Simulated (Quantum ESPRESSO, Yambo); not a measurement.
# Mg2Si (Fm-3m): G0W0 with Yambo, start to end, part 3 of 3

Wanted: ground state, empty states, screening and self-energy for Mg2Si (Fm-3m).

Quantum ESPRESSO 7.5 and Yambo 5.3.0; PBE and many-body steps on it, plane waves. Known limits of the many-body steps: not at the basis limit; coarse k mesh.

So far. Step 3 (Bands along the symmetry lines): The gap is 0.203 eV, as in the run before at this level. Step 4 (Empty states on the mesh, 4×4×4 mesh, 279 bands): On this mesh the gap is 0.203 eV.

**6. Screening and self-energy, 4×4×4 mesh, 279 bands, screening to 210.9 eV**

G0W0 replaces the xc potential by the self-energy, built once from these orbitals. Only a window of levels is corrected, while the sums run over the empty bands that the input names.

This step: G0W0 on PBE, plane waves, norm-conserving pseudopotentials.

Input file gw1.in:

```
HF_and_locXC
gw0
dyson
ppa
em1d
rim_cut
RandQpts= 1000000
RandGvec= 1 RL
EXXRLvcs= 76 Ry
VXCRLvcs= 304 Ry
Chimod= "HARTREE"
% BndsRnXp
 1 | 279 |
%
NGsBlkXp= 15.5 Ry
% LongDrXp
 1 | 1 | 1 |
%
% GbndRnge
 1 | 279 |
%
DysSolver= "n"
ExtendOut
PPAPntXp= 27.21138 eV
% QPkrange
 1 | 1 | 11 | 14 |
 7 | 7 | 11 | 14 |
%
```

Command:

```console
> OMP_NUM_THREADS=1 mpirun -n 4 yambo -F gw1.in -J gw1 -C gw1 > gw1.log
```

Output:

```text
 Yambo, version 5.3.0

 [02] CORE Variables Setup
 =========================

  [... cell, symmetries and grids as in the set-up ...]

  [02.05] Energies & Occupations
  ==============================

  [X] === General ===
  [X] Electronic Temperature                        :  0.000000  0.000000 [eV K]
  [X] Bosonic    Temperature                        :  0.000000  0.000000 [eV K]
  [X] Finite Temperature mode                       : no
  [X] El. density                                   :  0.37493E+24 [cm-3]
  [X] Fermi Level                                   :  5.863858 [eV]

  [X] === Gaps and Widths ===
  [X] Conduction Band Min                           :  0.202745 [eV]
  [X] Valence Band Max                              :  0.000000 [eV]
  [X] Filled Bands                                  :  12
  [X] Empty Bands                                   :   13  279
  [X] Direct Gap                                    :  1.861212 [eV]
  [X] Direct Gap localized at k                     :  1
  [X] Indirect Gap                                  :  0.202745 [eV]
  [X] Indirect Gap between kpts                     :   1   7
  [X] Last valence band width                       :  2.659366 [eV]
  [X] 1st conduction band width                     :  2.470837 [eV]

 [03] Transferred momenta grid and indexing
 ==========================================

 IBZ Q-points                                      :   8
 BZ  Q-points                                      :   64

 K/Q-points units:
 rlu = crystal or reduced units; cc = cartesian coordinates; iku = interal k-units

 Q [1]          [rlu]:  0.000000  0.000000  0.000000
 Q [2]          [rlu]: -0.54531E-17 -0.54531E-17  0.25000
 Q [3]          [rlu]:  0.10906E-16  0.10906E-16 -0.50000
 Q [4]          [rlu]:  0.74882E-17  0.25000      0.25000
 Q [5]          [rlu]:  0.17297E-16  0.25000      0.50000
 Q [6]          [rlu]:  0.10906E-16  0.25000     -0.25000
 Q [7]          [rlu]: -0.14976E-16 -0.50000     -0.50000
 Q [8]          [rlu]:  0.250000 -0.500000 -0.250000

 [04] Coloumb potential Random Integration (RIM)
 ===============================================

  [04.01] RIM initialization
  ==========================

  * Diagonal components only detected *

  8 x (sBL volume)        :  0.071778 [a.u.]
  sBZ random points       :  1000000
  Points outside the sBZ  :   7968281
  RL volume               :  0.574225 [a.u.]
  Integrated volume       :  0.576510 [a.u.]

  [04.02] RIM integrals
  =====================

  Gamma point sphere radius             :  0.075384 [a.u.]
  Points outside the sphere             :   800476
  [Int_sBZ(q=0) 1/q^2]*(Vol_sBZ)^(-1/3) =:  7.776341
                                 should be <:  7.795600

  Summary of Coulomb integrals for non-metallic bands |Q|[au] RIM/Bare

  Q [1] 0.100000E-4 0.997530 * Q [2] 0.226729 1.068569
  Q [4] 0.261805 1.067204 * Q [6] 0.370248 1.029847
  Q [5] 0.434154 1.022730 * Q [3] 0.453459 1.020753
  Q [7] 0.523609 1.017560 * Q [8] 0.585413 1.014308

 [05] Dipoles
 ============

  [05.01] Setup: observables and procedures
  =========================================

 [06] Dynamic Dielectric Matrix (PPA)
 ====================================

 [WR./gw1//ndb.pp]---------------------------------------------------------------
  Brillouin Zone Q/K grids (IBZ/BZ)                :    8   64    8   64
  RL vectors                                       :   5817 [WF]
  Coulomb cutoff potential                         : none
  Electronic Temperature                           :  0.000000 [K]
  Bosonic    Temperature                           :  0.000000 [K]
  PPA    diel. fun.  energies                      : Perdew, Burke & Ernzerhof(X)+Perdew, Burke & Ernzerhof(C)
  wavefunctions                                    : Perdew, Burke & Ernzerhof(X)+Perdew, Burke & Ernzerhof(C)
  Global Gauge                                     : length
  X matrix size                                    :   531
  X band range                                     :    1  279
  X e/h energy range                               : -1.000000 -1.000000 [eV]
  X Time ordering                                  : R
  X Hxc Kernel                                     : HARTREE
  X Drude frequency                                :  0.000000  0.000000
  X poles                                          :  100.0000 [o/o]
  RL vectors in the sum                            :   5817
  [r,Vnl] included                                 : yes
  Field direction                                  :  0.577350E-5  0.577350E-5  0.577350E-5
  BZ energy Double Grid                            : no
  BZ energy DbGd points                            : 0
  BZ Q point size factor                           : -1.000000
  X Optical Averaged directions                    : none

 [07] Local Exchange-Correlation + Non-Local Fock
 ================================================

 [VXC] Plane waves :   38781
 [EXS] Plane waves :   4957

 QP @ state[ 1 ] K range:  1  1
 QP @ state[ 1 ] b range:  11  14
 QP @ state[ 2 ] K range:   7   7
 QP @ state[ 2 ] b range:  11  14

 [xc] Functional : Perdew, Burke & Ernzerhof(X)+Perdew, Burke & Ernzerhof(C)
 [xc] LIBXC used to calculate xc functional
  PP Number of Atomic Species                      :  2
  NLCC RL compoments                               :   38781
  PP Number of Atomic Species                      :  2
  NLCC RL compoments                               :   38781

 [xc] E_xc :  -17.07147 [Ha]
      E_xc :  -34.14294 [Ry]

  Local XC kind (lXC) : Perdew, Burke & Ernzerhof(X)+Perdew, Burke & Ernzerhof(C)
  Non-Local XC kind (nlXC) : Hartree-Fock

  Corrections @ K [1] :  [eV]
 <11|nlXC|11> = -11.28466 -0.63317E-17 <11|lXC|11> = -10.07632  0.26339E-20
 <12|nlXC|12> = -11.28495 -0.99641E-18 <12|lXC|12> = -10.07632  0.23602E-16
 <13|nlXC|13> = -5.185834 -0.11406E-17 <13|lXC|13> = -9.238954 -0.14161E-15
 <14|nlXC|14> = -5.462902 -0.30593E-17 <14|lXC|14> = -9.525676  0.28323E-15

  Corrections @ K [7] :  [eV]
 <11|nlXC|11> = -11.85464  0.10078E-17 <11|lXC|11> = -9.783830 -0.44253E-16
 <12|nlXC|12> = -11.85473  0.16644E-16 <12|lXC|12> = -9.783830  0.14749E-20
 <13|nlXC|13> = -4.453223 -0.22355E-18 <13|lXC|13> = -7.735276 -0.14760E-17
 <14|nlXC|14> = -5.995907  0.11016E-18 <14|lXC|14> = -9.451224 -0.70806E-16

 [08] Dyson equation: Newton solver
 ==================================

  [08.01] G0W0 (W PPA)
  ====================

  [  GW  ] Bands range     :    1  279
  [GW/PPA] G damping       :  0.100000 [eV]

  QP @ state[ 1 ] K range:  1  1
  QP @ state[ 1 ] b range:  11  14
  QP @ state[ 2 ] K range:   7   7
  QP @ state[ 2 ] b range:  11  14

   Sc/G bands                                       :    1  279
   Sc/G damping                                     :  0.100000 ev
   Sc bands terminator                              : no
   Sx RL components                                 :   4957

   QP @ state[ 1 ] K range                          :  1  1
   QP @ state[ 1 ] b range                          :  11  14
   QP @ state[ 2 ] K range                          :   7   7
   QP @ state[ 2 ] b range                          :  11  14
   GF energies kind                                 : Perdew, Burke & Ernzerhof(X)+Perdew, Burke & Ernzerhof(C)
   GF WF`s kind                                     : Perdew, Burke & Ernzerhof(X)+Perdew, Burke & Ernzerhof(C)
   Xs energies kind                                 : Perdew, Burke & Ernzerhof(X)+Perdew, Burke & Ernzerhof(C)
   Xs WF`s kind                                     : Perdew, Burke & Ernzerhof(X)+Perdew, Burke & Ernzerhof(C)

 [11] Game Over & Game summary
```

Numbers from this step:

- G0W0 gap on the points computed: 0.6727 eV
- starting gap on the mesh: 0.2027 eV
- k of the valence top: 0, 0, 0
- k of the conduction bottom: 0, -0.5, -0.5
- least direct G0W0 gap on the computed points: 2.363 eV
- Z at the valence top: 0.7603
- Z at the conduction bottom: 0.7825

The gap on the mesh goes from 0.20 eV to 0.67 eV, a correction of +0.47 eV.

Limits: finite bands, cutoff and mesh; coarse k mesh. v1 is the top filled band, c1 the lowest empty one. The levels before and after the correction (eV, zero at the valence-band top of each column):

```tsv
	conduction bottom	valence top
Kohn-Sham	0.20	0.00
G0W0	0.67	0.00
```

```tsv
	level	energy (eV)
Kohn-Sham	Γ v2-v1	0.000
Kohn-Sham	Γ c1	1.861
Kohn-Sham	Γ c2	2.564
Kohn-Sham	(0 -0.5 -0.5) v2-v1	-1.947
Kohn-Sham	(0 -0.5 -0.5) c1	0.203
Kohn-Sham	(0 -0.5 -0.5) c2	0.407
G0W0	Γ v2-v1	0.000
G0W0	Γ c1	2.363
G0W0	Γ c2	3.297
G0W0	(0 -0.5 -0.5) v2-v1	-1.940
G0W0	(0 -0.5 -0.5) c1	0.673
G0W0	(0 -0.5 -0.5) c2	1.038
```

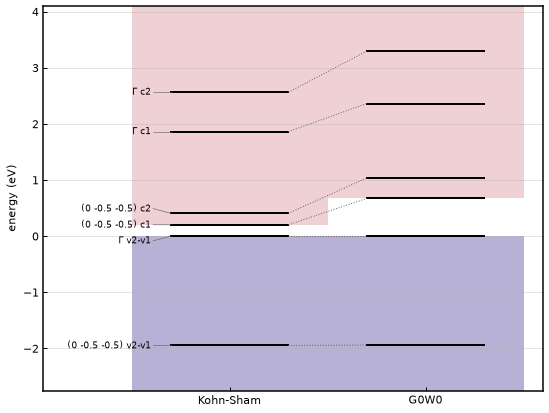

Levels before and after the correction. Shaded: valence and conduction bands.

**7. Where the time went**

Times are wall times on the hardware named with each run, good to a factor of about two.

```tsv
step	time	memory (GiB)
ground state	7.1 s	0.29
bands along the symmetry lines	6.5 s	0.24
empty states on the mesh	33 s	0.68
```

**8. Outcome**

```yaml
pbe_gap: 0.20 eV, indirect
g0w0_gap_on_the_mesh: 0.67 eV
gw_settings: 4×4×4 mesh, 279 bands, screening to 210.9 eV, Godby-Needs plasmon pole
known_limits: not at the basis limit; coarse k mesh
```

G0W0 moves the gap on the mesh from 0.20 eV to 0.67 eV (+0.47 eV), with Z of 0.76 and 0.78 at the edges. Only 2 of the mesh's irreducible points were corrected, so a valley elsewhere could overtake. The dearest step here is «screening and self-energy». Bands and cutoff are finite, so the gap is not at the basis limit. The miss can reach some tenths of an eV and take either sign; the mesh is an error of its own. In the G0W0 run levels were corrected at 2 k points alone, so a gap called «on the mesh» is the least over those, and an edge elsewhere would be missed. The 4×4×4 mesh is coarse for this cell, which bears on the long-range parts of exchange and screening.

[Paths, hosts, dates, memory and timing lines, banners, echoed tables and standing remarks are left out of the program output.]

[Logs are printed without paths, hosts, clocks, repeated set-up lines and the standing remarks that a program may print on its own settings, such as how far it seeks lower states.]

[Runs of the session that timed out or met a known fault of the program may be left out.]

[Hosts, paths, dates, database ids (printed as entryN), source tags and the programs' standing remarks are cut or masked in the printed files.]
